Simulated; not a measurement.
# B interstitial in BP: how the atoms around it move

A B interstitial in BP, a crystal with space group F4̄3m: charge state +1, in a supercell of 55 atoms. The atoms were relaxed with r²SCAN.

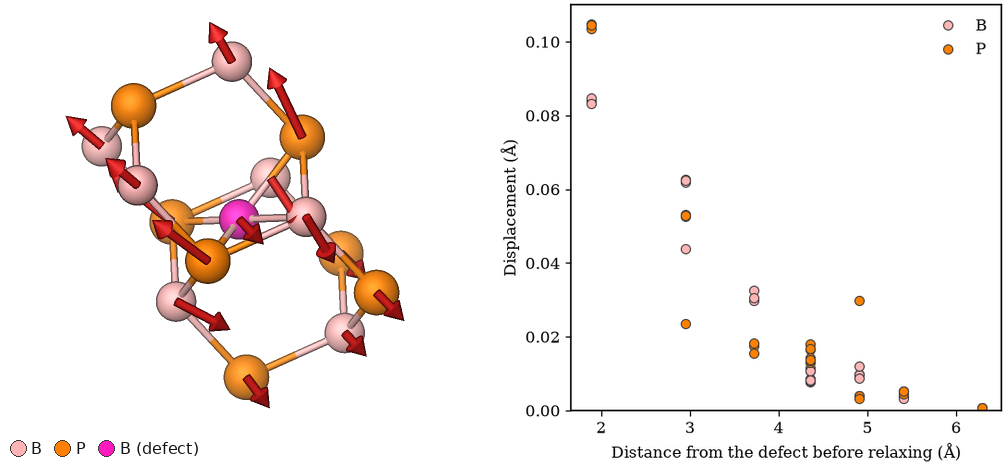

Left: the surroundings of the defect before relaxing, with arrows 14 times as long as the displacements. Right: how far each other atom moves.

The nearest neighbours of the B atom are three P and three B. Some of them move toward it and others away: P from 1.88 Å to 1.94 Å; B from 1.88 Å to 1.86 Å. Most of their motion is sideways. The largest displacement of another atom is 0.10 Å; beyond 4.8 Å, half the shortest distance between a defect and its periodic image, no atom moves by more than 0.03 Å.

Run time: 2.6 min on 4 threads of Arm Neoverse V1, shared host (relaxation of atoms, r2SCAN, B28P27, 55 atoms, charge +1, k-mesh 2×2×2, cutoff 500 eV).
